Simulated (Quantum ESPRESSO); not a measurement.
# Energy of Mn₃ZnC against its magnetic moment

Mn₃ZnC (space group Pm3̄m, No. 221); a = 3.876 Å. The total spin moment was held at a series of values (the cell holds 5 atoms), computed with PBEsol in Quantum ESPRESSO (a plane-wave cutoff of 544 eV and 8 × 8 × 8 k-points). The second plot shows the slope dE/dM, which is the magnetic field needed to hold each moment. Energies count from the state without a moment.

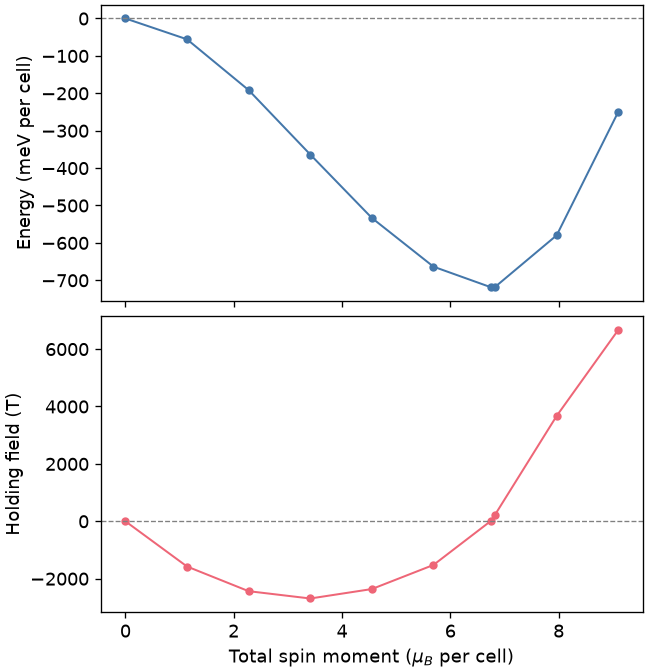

The curve falls from the start: without spin the crystal is unstable towards a moment, as by Stoner's criterion. A run with a free moment settles at 6.74 μB per cell, where the slope vanishes. The lowest point of the curve is 718 meV below the state without spin. Holding 9.10 μB would take about 6700 T, far more than any laboratory magnet gives. Only uniform moments are compared here; antiferromagnetic orders would need separate runs. The cell is a computed one from the Materials Project, not a measured one.

Measured cost of this study's runs, whether or not they are used above (Quantum ESPRESSO's pw.x, SCF, PBEsol, spin-polarised, Mn3ZnC, 5 atoms, k-mesh 8×8×8, cutoff 544.2 eV): 10 runs, 53 to 88 s each, on 2 MPI ranks of Intel Xeon Platinum 8375C at 2.90GHz (Ice Lake), shared host.

[This study's Quantum ESPRESSO runs used version 7.5.]
